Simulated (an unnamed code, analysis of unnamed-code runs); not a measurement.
# V_F (F centre) (0) in a 64-atom cell of LiF (Fm-3m), part 2 of 2

Aim: the structure, spin and electronic states of V_F (F centre) in LiF (Fm-3m) with charge 0. The model is a cell of 64 host atoms with 1 F taken out.

unnamed code; plane-wave PAW DFT, PBE; relaxation and single points of a defect supercell.

So far: The starting structure; Relaxation, PBE.

## Step 3: Single point

Level of this step: plane-wave PAW DFT, PBE; single point of a neutral defect supercell on the structure relaxed with PBE (unnamed code).

This run also reports how far each state near the gap is spread, and the spin density at the nuclei.

File q0_M1.point/input.yaml:

```yaml
crystal:
  checkpoint: "../q0_M1.relax_smeared.run"
  host: checkpoint
basis:
  ecutwfc: 420
  xc_grid: 2
hamiltonian:
  xc: pbe
kpoints:
  mp_grid: { grid: [1, 1, 1] }
magnetization:
  spin_polarized: true
  initial_magnetization: 1
  spin_locking: { lock_magnetization: hard }
scf:
  occupations: { method: fermi_dirac, width: 0.01 }
  max_iter: 80
output:
  forces: true
  eigenvalues: true
  charged_corrections:
    epsilon: 2.05
    static_epsilon: 11.08
    defect_position: [0.25, 0.5, 0.5]
  eigenstates: { localisation: true }
  populations: true
  efg: {}
  band_densities: [{ bands: [v1, v1] }, { bands: [c1, c1] }]
  write_density: true
  write_potential: true
  volumetric_format: npy
  elf: true
checkpoint:
  read: "../q0_M1.relax_smeared.run"
  write: "../q0_M1.point.run"
  compress: false
  write_wavefunctions: false
  write_every: 100000
```

On the command line:

```
$ dft run input.yaml --threads 1 --pin off --max-ram 7536MiB --backend cpu --events-out ev --progress --plain --runs-dir out
```

Numbers of over 12 decimals in the logs are rounded to 6 here.

The program printed:

```text
[...]
Warning: at least one further symmetry operation maps every atom of the structure, as the run holds it, onto an atom to within 2.04e-5 (fractional), and is not used: no operation is sought that the atoms, as the run holds them, miss by more than 2.00e-5, [...]
crystal.checkpoint: the structure is that of <dir>, a `relax` run, at its step 4: its result, under pbe at a charge of 0 e; 63 atoms read, 0 with a starting moment; crystal.structure_sha256 for this input is
[...]
Crystal: 63 atoms, lattice volume = 538.353 Å³
Basis set: ecut = 420 eV, 10443 PW (Γ), exchange–correlation on 120×120×120 points (8 copies of the dense FFT grid, shifted against one another)
Bands: 220, of which v1, the nominal top of the filled ones, is band 157 counted from 1 (156 counted from 0)
Symmetry: 1 space group operations
[...]
k-points: 1
[...]
Starting moments: Σ|m| = 1 μB on 63 of 63 sites; this step starts from the density that it was given
[...]
SCF iter   1: F=—  HF=-31704.773992 eV  |F-HF|=—  |Δ(HF+E_count)|=         —  Δρ=1.34e-6 (↑1.28e-6 ↓1.34e-6)  dr2=2.48e-8  dr2_m=4.06e-11  M=1.000 μB ∫|m|=1.013 μB  β_m=0.30  ethr=2.50e-11  ⟨swp⟩=4.0  Hψ=1048  notcnv=0
[...]
SCF iter   2: F=-31704.773992 eV  HF=-31704.773992 eV  |F-HF|=1.13e-8  |Δ(HF+E_count)|=   9.42e-9  Δρ=1.01e-6 (↑9.67e-7 ↓1.01e-6)  dr2=1.55e-8  dr2_m=2.29e-11  M=1.000 μB ∫|m|=1.013 μB  ethr=7.92e-12  ⟨swp⟩=5.5  Hψ=1507  notcnv=0
SCF 1 converged in 2 iterations: F = -31704.773992 eV  dr2 = 1.55e-8
[...]
SCF converged after 2 iterations
Magnetization: 1.0000 μB (157.0000 up, 156.0000 down)
Absolute magnetization: 1.0139 μB (∫|ρ↑−ρ↓|, with the PAW one-centre terms)
[...]
Per-site moments (μB) at R_I (Å): [(9.669084369904366e-5, 0.837626), (0.00019931, 0.837514), (0.00039796, 0.834385), [... 60 left out ...]
Free energy (F): -31704.773992 eV
[...]
Internal energy: -31704.773992 eV  (E = F + TS)
E sigma→0 (E₀):  -31704.773992 eV
Fermi energy:    7.252339 (↑ 8.092930, ↓ 4.328001) eV
[...]
--- Forces (eV/Å), atoms counted from 1 ---
  atom   1  Li     0.00005341     0.00009889     0.00015146
  atom   2  Li     0.00039663     0.00052197     0.00068960
  [... 9 atoms left out ...]
  atom  12  Li     0.00006640     0.00123812     0.00025479
  [... 6 atoms left out ...]
  atom  19  Li    -0.00020744    -0.00003838     0.00128718
  [... 4 atoms left out ...]
  atom  24  F     -0.00013552     0.00097023    -0.00082755
  atom  25  Li     0.00100468     0.00023194     0.00006316
  [... 1 atom left out ...]
  atom  27  Li    -0.00000525     0.00015696    -0.00136538
  atom  28  Li    -0.00006989    -0.00091980     0.00000530
  atom  29  F     -0.00107269     0.00012035     0.00085406
  atom  30  F     -0.00102317     0.00090670    -0.00028139
  atom  31  F      0.00004832     0.00091223     0.00099959
  [... 24 atoms left out ...]
  atom  56  Li    -0.00104343     0.00010445     0.00019673
  [... 7 atoms left out ...]
  max |Σ_I F_I| component: 1.60e-3 eV/Å
--- PAW observables at the nuclei: V_zz in 10²¹ V/m², potentials from the cell's mean, atoms counted from 1 ---
  [... 22 lines on atoms farther from the defect left out ...]
  atom  12  Li V_zz =    -0.020064   η = 0.0021   by run symmetry: allowed
            electrostatic potential = -166.506715 V   contact ρ = 94.475046 e/Å³   contact ρ_s (e/Å³): all electrons +0.144279, valence +0.139114
  [... 12 lines on atoms farther from the defect left out ...]
  atom  19  Li V_zz =    -0.020097   η = 0.0006   by run symmetry: allowed
[...]
atom  24  F  V_zz =    +0.172246   η = 0.7149   by run symmetry: allowed
[...]
atom  25  Li V_zz =    -0.020077   η = 0.0016   by run symmetry: allowed
[...]
atom  27  Li V_zz =    -0.020052   η = 0.0014   by run symmetry: allowed
[...]
atom  28  Li V_zz =    -0.020042   η = 0.0035   by run symmetry: allowed
[...]
atom  29  F  V_zz =    +0.172387   η = 0.7153   by run symmetry: allowed
[...]
atom  30  F  V_zz =    +0.172388   η = 0.7128   by run symmetry: allowed
[...]
atom  31  F  V_zz =    +0.172317   η = 0.7164   by run symmetry: allowed
[...]
atom  56  Li V_zz =    -0.020021   η = 0.0034   by run symmetry: allowed
[...]
--- Band table (eV) ---
[...]
--- Löwdin populations: 63 sites ---
  site symbol       q [e]    m [muB]
     0     Li      2.2195     0.0014
     1     Li      2.2193     0.0016
  [... 9 atoms left out ...]
    11     Li      2.2907     0.0972
  [... 6 atoms left out ...]
    18     Li      2.2907     0.0972
  [... 4 atoms left out ...]
    23      F      7.7269     0.0092
    24     Li      2.2907     0.0973
  [... 1 atom left out ...]
    26     Li      2.2907     0.0972
    27     Li      2.2907     0.0973
    28      F      7.7269     0.0092
    29      F      7.7269     0.0092
    30      F      7.7269     0.0092
  [... 24 atoms left out ...]
    55     Li      2.2907     0.0972
  [... 7 atoms left out ...]
  spilling = 0.006507 (of n_electrons = 313.000000)
--- Band densities, each state counted as filled ---
  window                                       electrons  max residual (eV)  cut levels
  bands: [v1, v1]                    1.000000 + 1.000000             9.5e-5           0
  bands: [c1, c1]                    1.000000 + 1.000000             4.3e-5           0
```

Run time: 16 s. Hardware: 1 thread of AMD EPYC 9R45, shared host; peak memory 0.91 GiB.

States next to the filling edge at the first k-point, on the run's own zero (eigenstates.tsv). The participation number counts the atoms that a state is spread over, of 63; bands count from 0.

```tsv
spin	band	energy (eV)	occupation	participation	largest share on	share
down	150	0.414	1.00	19.0	F6	0.06
down	151	0.414	1.00	19.0	F37	0.06
down	152	0.414	1.00	17.5	F44	0.06
down	153	0.593	1.00	32.7	F13	0.04
down	154	0.593	1.00	32.8	F47	0.04
down	155	0.593	1.00	32.7	F5	0.04
down	156	8.052	0.00	12.5	Li12	0.11
down	157	9.863	0.00	57.7	Li12	0.03
down	158	11.283	0.00	45.1	F37	0.03
down	159	11.283	0.00	48.0	F47	0.03
down	160	11.283	0.00	48.1	F13	0.03
up	151	0.409	1.00	17.4	F6	0.08
up	152	0.409	1.00	17.4	F47	0.07
up	153	0.588	1.00	32.6	F13	0.04
up	154	0.588	1.00	32.6	F47	0.04
up	155	0.588	1.00	32.6	F5	0.04
up	156	6.452	1.00	9.7	Li12	0.13
up	157	9.733	0.00	61.1	F38	0.02
up	158	10.934	0.00	17.7	Li19	0.14
up	159	10.934	0.00	18.5	Li12	0.12
up	160	10.934	0.00	18.5	Li25	0.12
up	161	11.264	0.00	51.1	F45	0.03
```

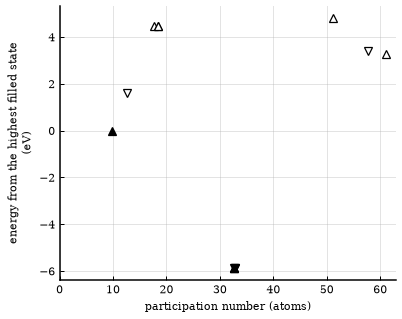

States next to the filling edge at the first k-point: energy against spread. Filled marks are occupied, open marks empty; triangles up and down are the spins.

Under PBE at the zone centre alone, the highest filled state is spin up, spread over 10 of 63 atoms, and the lowest empty one, 1.60 eV above it, is spin down, spread over 13 of 63 atoms.

Valence electrons by atom (Löwdin), nearest atoms first, with the excess over far atoms of the same element, which can also hold differences between inequivalent host sites (the log counts sites from 0):

```tsv
atom	distance from the centre (Å)	electrons	excess
Li28	2.08	2.291	0.071
Li25	2.08	2.291	0.071
Li27	2.08	2.291	0.071
Li19	2.09	2.291	0.071
Li56	2.09	2.291	0.071
Li12	2.09	2.291	0.071
F30	2.88	7.727	0.002
F31	2.88	7.727	0.002
```

The atoms' spheres hold 0.20 of the 1 μB, none over 0.02 μB.

Isotropic hyperfine couplings from the contact spin densities (Fermi contact term with core polarisation, no dipolar part), the largest:

```tsv
atom	isotope	distance from the centre (Å)	contact spin density (e/Å³)	A (MHz)
F21	19F	2.88	0.206	128.2
F30	19F	2.88	0.206	128.2
F24	19F	2.88	0.206	128.2
F45	19F	2.89	0.206	128.2
F8	19F	2.89	0.206	128.2
F16	19F	2.89	0.206	128.2
F61	19F	2.88	0.206	128.2
F60	19F	2.89	0.206	128.2
F14	19F	2.89	0.206	128.2
F52	19F	2.89	0.206	128.2
```

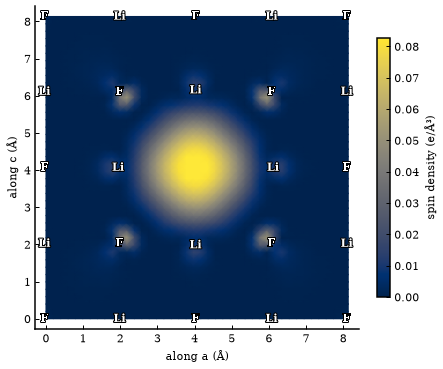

Spin density in the ac plane at fractional y = 0.500, through the centre, with atoms of Li and F within 0.45 Å of it.

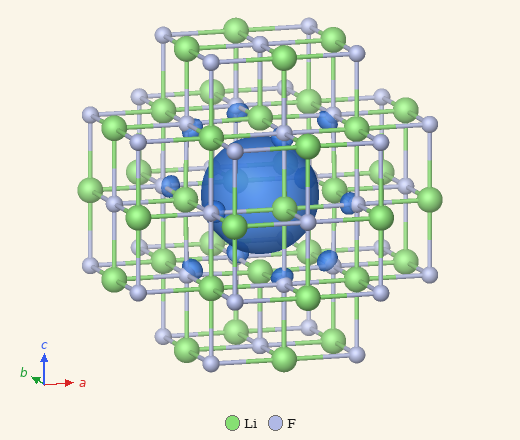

Surface of spin density = 0.019 e/Å³, which holds about 70 % of the integral of its size. Atoms within 5.5 Å of the centre are drawn.

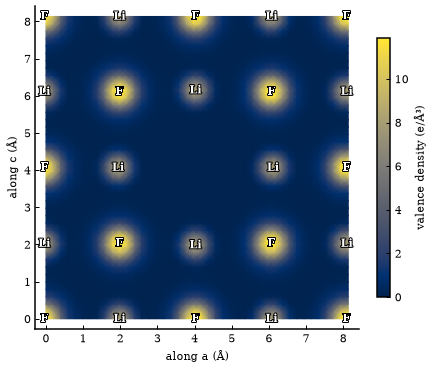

Valence density in the ac plane at fractional y = 0.500, through the centre, with atoms of Li and F within 0.45 Å of it. It is the smooth field of the valence electrons, not physical close to the nuclei.

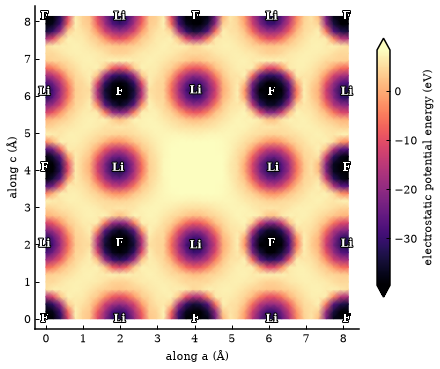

Electrostatic potential energy in the ac plane at fractional y = 0.500, through the centre, with atoms of Li and F within 0.45 Å of it. With pseudopotentials it is smooth inside the atoms' cores, unlike the true potential.

From the caveats of place-levels on the PBE run of this state at the zone centre alone, each cut to its opening words:

- charge 0 (1 μB): its only k-point is the zone centre, where a defect's energies can be off by tenths of an eV or more
- charge 0 (1 μB): flagged: stability check not made

## Step 4: Summary of results

| Quantity | Value |
| --- | --- |
| charge | 0 |
| total moment | 1.00 μB, locked in the input |
| energy gained in the first finished relaxation of this state as set up | 0.32 eV, from the randomly displaced start |
| largest displacement from the ideal sites | 0.05 Å |
| atoms nearest to the centre | Li 2.08, Li 2.08, Li 2.08, Li 2.09, Li 2.09, Li 2.09 Å |
| highest filled state at the first k-point | spin up, spread over 10 of 63 atoms |
| lowest empty state at the first k-point | 1.60 eV above it, spin down, spread over 13 of 63 atoms |
| largest contact hyperfine coupling | 128 MHz (19F, F21) |

**Reading.** At charge 0 the cell relaxes by 0.32 eV from its start (a figure that depends in part on that start) in its first finished relaxation; after the last one (PBE) atoms stand up to 0.05 Å from the ideal sites; at the first k-point the highest filled state is spread over 10 of 63 atoms and the lowest empty one lies 1.60 eV above it. place-levels (PBE) holds charge 0 at 1 μB. The energy fell by 0.320 eV from the randomly displaced start; against the sites as typed, Li19 ends farthest off, by 0.05 Å, once the mean shift is taken out. Keep in mind: sampling at the zone centre alone can move energies of charged and open-shell states by tenths of an eV or more in cells of this size; the images are only 8.1 Å apart; PBE makes the gap too small and tends to spread out bound carriers.

[Logs are printed without paths, hosts, clocks, repeated set-up lines and the standing remarks that a program may print on its own settings, such as how far it seeks lower states.]

[Hosts, paths, dates, database ids (printed as entryN), source tags and the programs' standing remarks are cut or masked in the printed files.]

[A defect's name tells the site on which it was built; relaxed atoms can leave that site.]

[For some hosts the program warned that the k-mesh of the response run may be too coarse for force constants and the static dielectric constant; such warnings are not shown here.]
